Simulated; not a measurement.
# C9H10N2: single points with varied inputs

How do the results and run time of C9H10N2 respond when the settings are drawn wide?

The runs use an electronic-structure code, Gaussian basis; the settings change from run to run.

**1. The molecule**

An earlier PBE0-D4 in a triple-zeta def2 set relaxation fixed the geometry.

SMILES `CN(C)c1ccc(C#N)cc1`, 21 atoms, charge 0, spin multiplicity 1.

Atoms are counted from 1 here; the program's logs count them from 0.

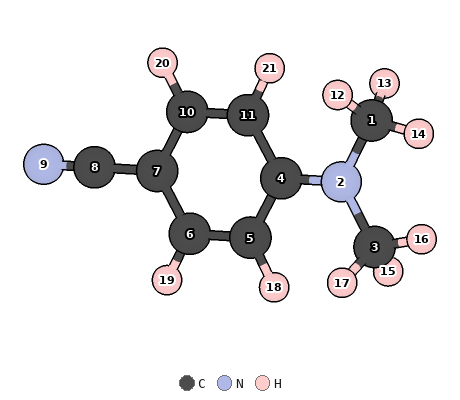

The structure; carbon dark grey, nitrogen light blue, hydrogen pink; atoms are numbered from 1 in the order of the file.

**2. r2SCAN0/ANO-RCC-VTZP**

This run has D4 dispersion, relativity set to scalar.

in.yaml reads:

```yaml
crystal:
  periodic: [false, false, false]
  atoms:
    - {symbol: C, position_ang: [1.107553, -2.328339, -0.450080]}
    - {symbol: N, position_ang: [0.006477, -1.577458, 0.094020]}
    - {symbol: C, position_ang: [-1.087113, -2.267226, 0.726884]}
    - {symbol: C, position_ang: [0.000671, -0.217433, 0.012570]}
    - {symbol: C, position_ang: [-1.061653, 0.540438, 0.542450]}
    - {symbol: C, position_ang: [-1.063070, 1.914170, 0.457518]}
    - {symbol: C, position_ang: [-0.011497, 2.596163, -0.156243]}
    - {symbol: C, position_ang: [-0.017625, 4.014702, -0.241397]}
    - {symbol: N, position_ang: [-0.022525, 5.165904, -0.310591]}
    - {symbol: C, position_ang: [1.046255, 1.854768, -0.684563]}
    - {symbol: C, position_ang: [1.056775, 0.480782, -0.604535]}
    - {symbol: H, position_ang: [2.057827, -2.063519, 0.027985]}
    - {symbol: H, position_ang: [1.215911, -2.170822, -1.529582]}
    - {symbol: H, position_ang: [0.933845, -3.389284, -0.282897]}
    - {symbol: H, position_ang: [-2.040387, -2.068901, 0.223344]}
    - {symbol: H, position_ang: [-0.904841, -3.339080, 0.686455]}
    - {symbol: H, position_ang: [-1.194903, -1.983315, 1.780324]}
    - {symbol: H, position_ang: [-1.894298, 0.049449, 1.026106]}
    - {symbol: H, position_ang: [-1.891014, 2.476120, 0.872580]}
    - {symbol: H, position_ang: [1.869614, 2.370187, -1.164122]}
    - {symbol: H, position_ang: [1.893990, -0.057306, -1.026227]}
basis:
  gaussian: {orbitals: ANO-RCC-VTZP}
hamiltonian: {xc: {name: r2SCAN0}, dispersion: d4, pseudopotentials: {relativity: scalar}}
```

Run with:

```bash
dft run in.yaml --threads 4 --pin off --events-out ev --progress --plain --max-ram 66560MiB --backend cuda --devices 0, --max-vram 37GiB
```

Standard output:

```text
Functional definition: r2SCAN0
  name "r2SCAN0"
  cite "Bursch, Neugebauer, Ehlert & Grimme, J. Chem. Phys. 156, 134105 (2022) doi:10.1063/5.0086040"
  cite "Furness, Kaplan, Ning, Perdew & Sun, J. Phys. Chem. Lett. 11, 8208 (2020) doi:10.1021/acs.jpclett.0c02405"
  cite "Furness, Kaplan, Ning, Perdew & Sun, J. Phys. Chem. Lett. 11, 9248 (2020) doi:10.1021/acs.jpclett.0c03077"
  parent r2scan
  parameter a = 0.25
  parameter k0 = 0.174
  parameter k1 = 0.065
  parameter a1 = 4.9479
  exchange = (1 - a)*r2scan_x(k0 = k0, k1 = k1, a1 = a1) + a*exact_x
  correlation = r2scan_c
3023 factors; their error is unknown
mean field evaluation 1: about -12465.3727 eV, gradient 7.2e1 eV
mean field evaluation 2: about -12465.1061 eV, gradient 7.3e1 eV
mean field evaluation 4: about -12476.8485 eV, gradient 6.1e0 eV
mean field evaluation 8: about -12476.9425 eV, gradient 2.9e-1 eV
mean field evaluation 16: about -12476.8879 eV, gradient 7.3e-4 eV
mean field -12476.88793901 eV, -458.5171746202 hartree, gradient 1.4e-5 eV, S^2 0.000000; 0 other end points of the search recorded, 0 dependent functions left out
reference -12476.88795996 eV, -458.5171753901 hartree; 39, 39 occupied and 431, 431 virtual orbitals, 3023 factors
Total energy: -12477.08552045 eV, -458.5244356042 hartree
Relativity: scalar
```

Wall time 10 s (1 × H100 (card shared with other runs) with 4 threads of AMD EPYC 7R13, shared host); peak host memory 1.4 GiB.

**3. BCCD(T)/def2-SVP**

This run has multiplicity 3, correlated electrons set to outside_noble_gas, 1 DIIS vectors.

in.yaml, as its differences from that of step 2:

```diff
@@ -25,3 +25,5 @@
 basis:
-  gaussian: {orbitals: ANO-RCC-VTZP}
-hamiltonian: {xc: {name: r2SCAN0}, dispersion: d4, pseudopotentials: {relativity: scalar}}
+  gaussian: {orbitals: def2-SVP}
+magnetization: {spin_polarized: true, initial_magnetization: 2}
+hamiltonian: {xc: {name: HF}}
+correlation: {method: bccd_t, electrons: outside_noble_gas, diis_vectors: 1}
```

Launched as before.

Standard output:

```text
Functional definition: HF
  name "HF"
  cite "Fock, Z. Phys. 61, 126 (1930) doi:10.1007/BF01340294"
  parent pbe
  exchange = exact_x
  correlation = 0
2111 factors; integrals over basis functions are off by at most 1.5e-3 eV
mean field evaluation 1: about -12374.8824 eV, gradient 3.3e1 eV
mean field evaluation 2: about -12374.9025 eV, gradient 3.3e1 eV
mean field evaluation 4: about -12382.2569 eV, gradient 6.1e0 eV
mean field evaluation 8: about -12382.7633 eV, gradient 7.9e-1 eV
mean field evaluation 16: about -12382.8167 eV, gradient 5.6e-2 eV
mean field evaluation 32: about -12382.2398 eV, gradient 6.1e0 eV
mean field evaluation 64: about -12382.8264 eV, gradient 4.2e-1 eV
mean field evaluation 96: about -12383.0768 eV, gradient 1.6e-1 eV
mean field evaluation 128: about -12382.0222 eV, gradient 2.3e0 eV
mean field evaluation 160: about -12382.3189 eV, gradient 7.2e-2 eV
mean field evaluation 192: about -12382.3258 eV, gradient 2.2e-1 eV
mean field evaluation 224: about -12378.6893 eV, gradient 3.8e0 eV
mean field evaluation 256: about -12379.6690 eV, gradient 1.1e1 eV
mean field evaluation 288: about -12382.0620 eV, gradient 1.9e0 eV
mean field evaluation 320: about -12378.2002 eV, gradient 9.0e0 eV
mean field evaluation 352: about -12382.4457 eV, gradient 4.4e-2 eV
mean field evaluation 384: about -12382.1168 eV, gradient 8.0e-2 eV
mean field evaluation 416: about -12376.6718 eV, gradient 5.7e0 eV
mean field evaluation 448: about -12379.8755 eV, gradient 2.5e0 eV
mean field evaluation 480: about -12379.7848 eV, gradient 4.5e-1 eV
mean field evaluation 512: about -12382.8144 eV, gradient 1.9e-6 eV
mean field -12383.07635763 eV, -455.0696625923 hartree, gradient 3.4e-6 eV, S^2 2.408679; 12 other end points of the search recorded, 0 dependent functions left out
determinant -12383.07635763 eV, -455.0696625923 hartree, with singles and doubles -12425.03006463 eV, -456.6114328872 hartree
determinant -12382.81440895 eV, -455.0600361559 hartree, with singles and doubles -12425.12945165 eV, -456.6150852930 hartree
determinant -12382.44583297 eV, -455.0464912384 hartree, with singles and doubles -12424.16595234 eV, -456.5796773463 hartree
determinant -12382.11718971 eV, -455.0344138215 hartree, with singles and doubles -12424.50673183 eV, -456.5922007616 hartree
determinant -12380.93816467 eV, -454.9910854505 hartree, with singles and doubles -12423.12318647 eV, -456.5413564074 hartree
determinant -12380.25985593 eV, -454.9661580639 hartree, with singles and doubles -12421.54104603 eV, -456.4832138189 hartree
determinant -12380.04561716 eV, -454.9582849343 hartree, with singles and doubles -12421.67326013 eV, -456.4880725972 hartree
determinant -12379.80698168 eV, -454.9495152423 hartree, with singles and doubles -12421.99233885 eV, -456.4997985240 hartree
determinant -12383.07635763 eV, -455.0696625923 hartree, with singles and doubles -12425.08991701 eV, -456.6136324215 hartree
determinant -12382.81440895 eV, -455.0600361559 hartree, with singles and doubles -12425.13346888 eV, -456.6152329233 hartree
11 core orbitals not correlated: weight in the atoms' cores, before any rotation towards them, 1.000 or more for the frozen orbitals, at most 0.000 for the correlated occupied ones
reference -12382.81440895 eV, -455.0600361559 hartree; 29, 27 occupied and 164, 166 virtual orbitals, 2111 factors
second order -39.90739565 eV of doubles, -0.00000000 eV of singles
cycle   1  -42.20243280 eV  change    1.2e-1 eV  update   2.2e-2
cycle   2  -42.23732393 eV  change   -3.5e-2 eV  update   9.5e-3
cycle   3  -42.23410666 eV  change    3.2e-3 eV  update   5.9e-3
cycle   4  -42.23237176 eV  change    1.7e-3 eV  update   4.6e-3
cycle   5  -42.23116797 eV  change    1.2e-3 eV  update   3.3e-3
cycle   6  -42.23101040 eV  change    1.6e-4 eV  update   2.9e-3
cycle   7  -42.23063030 eV  change    3.8e-4 eV  update   2.0e-3
cycle   8  -42.23039264 eV  change    2.4e-4 eV  update   1.8e-3
cycle   9  -42.22998473 eV  change    4.1e-4 eV  update   1.4e-3
cycle  10  -42.22989494 eV  change    9.0e-5 eV  update   1.2e-3
cycle  11  -42.22970971 eV  change    1.9e-4 eV  update   9.2e-4
cycle  12  -42.22963526 eV  change    7.4e-5 eV  update   8.5e-4
cycle  13  -42.22945102 eV  change    1.8e-4 eV  update   6.8e-4
cycle  14  -42.22938977 eV  change    6.1e-5 eV  update   6.1e-4
cycle  15  -42.22929483 eV  change    9.5e-5 eV  update   4.5e-4
cycle  16  -42.22927013 eV  change    2.5e-5 eV  update   4.3e-4
cycle  17  -42.22918531 eV  change    8.5e-5 eV  update   3.5e-4
cycle  18  -42.22913991 eV  change    4.5e-5 eV  update   3.1e-4
cycle  19  -42.22909276 eV  change    4.7e-5 eV  update   2.2e-4
cycle  20  -42.22908426 eV  change    8.5e-6 eV  update   2.1e-4
cycle  21  -42.22904591 eV  change    3.8e-5 eV  update   1.7e-4
cycle  22  -42.22901360 eV  change    3.2e-5 eV  update   1.5e-4
cycle  23  -42.22899272 eV  change    2.1e-5 eV  update   1.0e-4
cycle  24  -42.22898943 eV  change    3.3e-6 eV  update   1.0e-4
cycle  25  -42.22897299 eV  change    1.6e-5 eV  update   7.8e-5
cycle  26  -42.22895157 eV  change    2.1e-5 eV  update   6.8e-5
perturbative correction -1.86319147 eV, -0.0684710235 hartree
Total energy: -12426.90655199 eV, -456.6803925257 hartree
```

Run time: 80 s. Hardware: 1 × H100 (card shared with other runs) with 4 threads of AMD EPYC 7R13, shared host; peak host memory 3.8 GiB.

⟨S²⟩ 2.126. The spin excess of 0.13 shows a contaminated determinant.

**4. LC-wPBE/def2-TZVPD**

in.yaml, as its differences from that of step 3:

```diff
@@ -25,5 +25,4 @@
 basis:
-  gaussian: {orbitals: def2-SVP}
-magnetization: {spin_polarized: true, initial_magnetization: 2}
-hamiltonian: {xc: {name: HF}}
-correlation: {method: bccd_t, electrons: outside_noble_gas, diis_vectors: 1}
+  gaussian: {orbitals: def2-TZVPD}
+hamiltonian: {xc: {name: LC-wPBE}}
+output: {forces: true}
```

Same command.

Standard output:

```text
Functional definition: LC-wPBE
  name "LC-wPBE"
  cite "Vydrov & Scuseria, J. Chem. Phys. 125, 234109 (2006) doi:10.1063/1.2409292"
  cite "Heyd & Scuseria, J. Chem. Phys. 120, 7274 (2004) doi:10.1063/1.1668634"
  cite "Ernzerhof & Perdew, J. Chem. Phys. 109, 3313 (1998) doi:10.1063/1.476928"
  cite "Perdew, Burke & Ernzerhof, Phys. Rev. Lett. 77, 3865 (1996) doi:10.1103/PhysRevLett.77.3865"
  parent pbe
  parameter omega = 0.4/bohr
  exchange = pbe_x_sr(omega) + exact_x_lr(omega)
  correlation = pbe_c
2434 factors; their error is unknown
1076 factors; integrals over basis functions are off by at most 3.6e-5 eV
mean field evaluation 1: about -12463.5579 eV, gradient 5.8e1 eV
mean field evaluation 2: about -12466.5440 eV, gradient 4.9e1 eV
mean field evaluation 4: about -12470.9185 eV, gradient 3.9e0 eV
mean field evaluation 8: about -12470.9546 eV, gradient 1.0e-1 eV
mean field evaluation 16: about -12470.8670 eV, gradient 1.3e-2 eV
mean field -12470.86697325 eV, -458.2959082096 hartree, gradient 8.2e-5 eV, S^2 0.000000; 0 other end points of the search recorded, 0 dependent functions left out
the calculation of the forces begins
reference -12470.86697326 eV, -458.2959082100 hartree; 39, 39 occupied and 458, 458 virtual orbitals, 2434 factors
Total energy: -12470.86697326 eV, -458.2959082100 hartree
Atom 0 at     1.107553    -2.328339    -0.450080 Å, force     0.085308    -0.017479    -0.045800 eV/Å
Atom 1 at     0.006477    -1.577458     0.094020 Å, force    -0.000019     0.025886    -0.001303 eV/Å
Atom 2 at    -1.087113    -2.267226     0.726884 Å, force    -0.085142    -0.012564     0.047680 eV/Å
Atom 3 at     0.000671    -0.217433     0.012570 Å, force    -0.001137     0.255382    -0.015492 eV/Å
Atom 4 at    -1.061653     0.540438     0.542450 Å, force     0.148510     0.046421    -0.083598 eV/Å
Atom 5 at    -1.063070     1.914170     0.457518 Å, force     0.241435    -0.026050    -0.128844 eV/Å
Atom 6 at    -0.011497     2.596163    -0.156243 Å, force     0.002461    -0.620143     0.036988 eV/Å
Atom 7 at    -0.017625     4.014702    -0.241397 Å, force    -0.004771     1.161575    -0.070045 eV/Å
Atom 8 at    -0.022525     5.165904    -0.310591 Å, force     0.003496    -0.849870     0.051254 eV/Å
Atom 9 at     1.046255     1.854768    -0.684563 Å, force    -0.240901    -0.012535     0.131937 eV/Å
Atom 10 at     1.056775     0.480782    -0.604535 Å, force    -0.149036     0.054794     0.077418 eV/Å
Atom 11 at     2.057827    -2.063519     0.027985 Å, force    -0.055253    -0.021389    -0.012614 eV/Å
Atom 12 at     1.215911    -2.170822    -1.529582 Å, force    -0.018635    -0.015907     0.055829 eV/Å
Atom 13 at     0.933845    -3.389284    -0.282897 Å, force     0.016910     0.029687    -0.011507 eV/Å
Atom 14 at    -2.040387    -2.068901     0.223344 Å, force     0.055389    -0.019424     0.014909 eV/Å
Atom 15 at    -0.904841    -3.339080     0.686455 Å, force    -0.017142     0.030693     0.007932 eV/Å
Atom 16 at    -1.194903    -1.983315     1.780324 Å, force     0.018699    -0.022166    -0.053707 eV/Å
Atom 17 at    -1.894298     0.049449     1.026106 Å, force     0.006172     0.008082    -0.003978 eV/Å
Atom 18 at    -1.891014     2.476120     0.872580 Å, force    -0.000971    -0.001707     0.000309 eV/Å
Atom 19 at     1.869614     2.370187    -1.164122 Å, force     0.000896    -0.001735    -0.000331 eV/Å
Atom 20 at     1.893990    -0.057306    -1.026227 Å, force    -0.006269     0.008447     0.002964 eV/Å
Dipole moment:     0.007138    -1.611195     0.097091 e Å
```

Wall time 8.5 s (1 × H100 (card shared with other runs) with 4 threads of AMD EPYC 7R13, shared host).

Largest force 1.164 eV/Å, dipole 7.75 D.

**5. PBE0-DH/def2-SVP**

Options: charge -1, multiplicity 2, atoms shaken by 0.15 Å, a grid of angular degree 23, a point charge of 1.00 e beside it, high accuracy, the search for lower states set to off.

in.yaml reads:

```yaml
crystal:
  periodic: [false, false, false]
  atoms:
    - {symbol: C, position_ang: [1.345923, -2.439539, -0.182503]}
    - {symbol: N, position_ang: [-0.020457, -1.417182, 0.086238]}
    - {symbol: C, position_ang: [-0.874522, -2.136790, 0.906274]}
    - {symbol: C, position_ang: [-0.144926, -0.505768, 0.039463]}
    - {symbol: C, position_ang: [-1.196302, 0.486713, 0.819654]}
    - {symbol: C, position_ang: [-1.137975, 1.882011, 0.505099]}
    - {symbol: C, position_ang: [0.058916, 2.478559, -0.218458]}
    - {symbol: C, position_ang: [0.023129, 3.950626, -0.260628]}
    - {symbol: N, position_ang: [-0.064025, 5.276459, 0.071552]}
    - {symbol: C, position_ang: [0.963067, 1.767240, -0.648200]}
    - {symbol: C, position_ang: [1.227500, 0.403735, -0.768893]}
    - {symbol: H, position_ang: [2.039520, -1.897150, 0.223258]}
    - {symbol: H, position_ang: [1.376482, -2.099941, -1.719354]}
    - {symbol: H, position_ang: [1.053412, -3.374744, -0.197998]}
    - {symbol: H, position_ang: [-2.338247, -1.962525, 0.450105]}
    - {symbol: H, position_ang: [-0.861043, -3.520009, 0.726511]}
    - {symbol: H, position_ang: [-1.161024, -1.897673, 1.789980]}
    - {symbol: H, position_ang: [-1.918487, -0.070388, 1.190584]}
    - {symbol: H, position_ang: [-2.221979, 2.434966, 0.842220]}
    - {symbol: H, position_ang: [1.943652, 2.650727, -1.519242]}
    - {symbol: H, position_ang: [1.972666, -0.145459, -0.712861]}
basis:
  gaussian: {orbitals: def2-SVP, final_grid: {core_spheres: 8, valence_spheres: 7, degree: 23}, point_charges: [{charge: 1.00, position_ang: [6.810, -0.673, 0.763]}]}
total_charge: -1
magnetization: {spin_polarized: true, initial_magnetization: 1}
hamiltonian: {xc: {name: PBE0-DH}}
accuracy: high
scf: {lower_state_search: off}
output: {forces: true}
```

Run with:

```bash
dft run in.yaml --threads 4 --pin off --events-out ev --progress --plain --max-ram 66560MiB --backend cpu
```

Standard output:

```text
Functional definition: PBE0-DH
  name "PBE0-DH"
  cite "Brémond & Adamo, J. Chem. Phys. 135, 024106 (2011) doi:10.1063/1.3604569"
  cite "Perdew, Burke & Ernzerhof, Phys. Rev. Lett. 77, 3865 (1996) doi:10.1103/PhysRevLett.77.3865"
  parameter a = 1/2
  parameter c = 1/8
  exchange = (1 - a)*pbe_x + a*exact_x
  correlation = (1 - c)*pbe_c + c*(mp2_os + mp2_ss)
these checks for a lower state are left out or cut short: starts, cluster_reference, orbital_swaps, neighbouring_geometries, increment
5150 factors; integrals over basis functions are off by at most 3.6e-8 eV
mean field evaluation 1: about -12410.6892 eV, gradient 3.7e1 eV
mean field evaluation 2: about -12410.9003 eV, gradient 3.7e1 eV
mean field evaluation 4: about -12416.5836 eV, gradient 1.7e1 eV
mean field evaluation 8: about -12417.9835 eV, gradient 3.9e-1 eV
mean field evaluation 16: about -12417.9990 eV, gradient 1.8e-2 eV
mean field evaluation 32: about -12417.9990 eV, gradient 3.1e-3 eV
mean field -12417.99905554 eV, -456.3530480690 hartree, gradient 2.7e-8 eV, S^2 0.783952; 0 other end points of the search recorded, 0 dependent functions left out
11 core orbitals not correlated: weight in the atoms' cores, before any rotation towards them, 1.000 or more for the frozen orbitals, at most 0.000 for the correlated occupied ones
reference -12417.99905735 eV, -456.3530481357 hartree; 29, 28 occupied and 164, 165 virtual orbitals, 5150 factors
second order -56.19714972 eV of doubles, -0.00000000 eV of singles
the calculation of the forces begins
Total energy: -12425.02370107 eV, -456.6111990307 hartree
Atom 0 at     1.345923    -2.439539    -0.182503 Å, force    -0.701286     1.770399    -8.570902 eV/Å
Atom 1 at    -0.020457    -1.417182     0.086238 Å, force     5.904463   -76.884720     6.489608 eV/Å
Atom 2 at    -0.874522    -2.136790     0.906274 Å, force    -4.995662    -8.756133    -8.634114 eV/Å
Atom 3 at    -0.144926    -0.505768     0.039463 Å, force    -7.179121    82.399677    -4.461113 eV/Å
Atom 4 at    -1.196302     0.486713     0.819654 Å, force     6.711335     4.022591    -5.447376 eV/Å
Atom 5 at    -1.137975     1.882011     0.505099 Å, force    -2.032573    -2.084052     1.116729 eV/Å
Atom 6 at     0.058916     2.478559    -0.218458 Å, force   -11.574342     8.273114     5.343339 eV/Å
Atom 7 at     0.023129     3.950626    -0.260628 Å, force    -0.785357    10.537988     3.594105 eV/Å
Atom 8 at    -0.064025     5.276459     0.071552 Å, force     0.854140   -12.515864    -3.472067 eV/Å
Atom 9 at     0.963067     1.767240    -0.648200 Å, force    12.628058    -6.739105    -7.483786 eV/Å
Atom 10 at     1.227500     0.403735    -0.768893 Å, force   -11.521789     6.816825     1.924569 eV/Å
Atom 11 at     2.039520    -1.897150     0.223258 Å, force     4.686772     2.499715     2.879053 eV/Å
Atom 12 at     1.376482    -2.099941    -1.719354 Å, force    -0.016846    -0.805009     4.290481 eV/Å
Atom 13 at     1.053412    -3.374744    -0.197998 Å, force    -0.914003    -5.061874     0.729766 eV/Å
Atom 14 at    -2.338247    -1.962525     0.450105 Å, force     4.109374    -0.466153     0.759347 eV/Å
Atom 15 at    -0.861043    -3.520009     0.726511 Å, force     0.368073     4.416664     0.871788 eV/Å
Atom 16 at    -1.161024    -1.897673     1.789980 Å, force    -0.601898     2.116507     6.864722 eV/Å
Atom 17 at    -1.918487    -0.070388     1.190584 Å, force    -4.227672    -1.919709     2.204328 eV/Å
Atom 18 at    -2.221979     2.434966     0.842220 Å, force     3.758166    -0.830018    -1.085048 eV/Å
Atom 19 at     1.943652     2.650727    -1.519242 Å, force    -2.018271    -1.893016     2.337323 eV/Å
Atom 20 at     1.972666    -0.145459    -0.712861 Å, force     7.808324    -4.960938    -0.182077 eV/Å
Dipole moment:    -0.846479    -1.425063     0.586230 e Å
Checks for a lower state left out: starts, cluster_reference, orbital_swaps, neighbouring_geometries, increment
```

Wall time 2 min (4 threads of AMD EPYC 7R13, shared host); peak memory 2.4 GiB.

Largest force 82.832 eV/Å, ⟨S²⟩ 0.784.

**6. r2SCAN0/x2c-TZVPPall**

in.yaml reads:

```yaml
crystal:
  periodic: [false, false, false]
  atoms:
    - {symbol: C, position_ang: [1.107553, -2.328339, -0.450080]}
    - {symbol: N, position_ang: [0.006477, -1.577458, 0.094020]}
    - {symbol: C, position_ang: [-1.087113, -2.267226, 0.726884]}
    - {symbol: C, position_ang: [0.000671, -0.217433, 0.012570]}
    - {symbol: C, position_ang: [-1.061653, 0.540438, 0.542450]}
    - {symbol: C, position_ang: [-1.063070, 1.914170, 0.457518]}
    - {symbol: C, position_ang: [-0.011497, 2.596163, -0.156243]}
    - {symbol: C, position_ang: [-0.017625, 4.014702, -0.241397]}
    - {symbol: N, position_ang: [-0.022525, 5.165904, -0.310591]}
    - {symbol: C, position_ang: [1.046255, 1.854768, -0.684563]}
    - {symbol: C, position_ang: [1.056775, 0.480782, -0.604535]}
    - {symbol: H, position_ang: [2.057827, -2.063519, 0.027985]}
    - {symbol: H, position_ang: [1.215911, -2.170822, -1.529582]}
    - {symbol: H, position_ang: [0.933845, -3.389284, -0.282897]}
    - {symbol: H, position_ang: [-2.040387, -2.068901, 0.223344]}
    - {symbol: H, position_ang: [-0.904841, -3.339080, 0.686455]}
    - {symbol: H, position_ang: [-1.194903, -1.983315, 1.780324]}
    - {symbol: H, position_ang: [-1.894298, 0.049449, 1.026106]}
    - {symbol: H, position_ang: [-1.891014, 2.476120, 0.872580]}
    - {symbol: H, position_ang: [1.869614, 2.370187, -1.164122]}
    - {symbol: H, position_ang: [1.893990, -0.057306, -1.026227]}
basis:
  gaussian: {orbitals: x2c-TZVPPall}
hamiltonian: {xc: {name: r2SCAN0}}
```

Run with:

```bash
dft run in.yaml --threads 4 --pin off --events-out ev --progress --plain --max-ram 66560MiB --backend cuda --devices 0, --max-vram 37GiB
```

Standard output:

```text
Functional definition: r2SCAN0
  name "r2SCAN0"
  cite "Bursch, Neugebauer, Ehlert & Grimme, J. Chem. Phys. 156, 134105 (2022) doi:10.1063/5.0086040"
  cite "Furness, Kaplan, Ning, Perdew & Sun, J. Phys. Chem. Lett. 11, 8208 (2020) doi:10.1021/acs.jpclett.0c02405"
  cite "Furness, Kaplan, Ning, Perdew & Sun, J. Phys. Chem. Lett. 11, 9248 (2020) doi:10.1021/acs.jpclett.0c03077"
  parent r2scan
  parameter a = 0.25
  parameter k0 = 0.174
  parameter k1 = 0.065
  parameter a1 = 4.9479
  exchange = (1 - a)*r2scan_x(k0 = k0, k1 = k1, a1 = a1) + a*exact_x
  correlation = r2scan_c
2520 factors; their error is unknown
mean field evaluation 1: about -12464.1942 eV, gradient 7.4e1 eV
mean field evaluation 2: about -12464.5813 eV, gradient 7.3e1 eV
mean field evaluation 4: about -12476.3351 eV, gradient 7.0e0 eV
mean field evaluation 8: about -12476.4574 eV, gradient 5.4e-1 eV
mean field evaluation 16: about -12476.4645 eV, gradient 5.6e-3 eV
mean field -12476.46448863 eV, -458.5016131056 hartree, gradient 2.0e-5 eV, S^2 0.000000; 0 other end points of the search recorded, 0 dependent functions left out
reference -12476.46450112 eV, -458.5016135650 hartree; 39, 39 occupied and 442, 442 virtual orbitals, 2520 factors
Total energy: -12476.46450112 eV, -458.5016135650 hartree
Relativity: scalar
```

It took 6.5 s on 1 × H100 (card shared with other runs) with 4 threads of AMD EPYC 7R13, shared host.

[end of part 1 of 2]
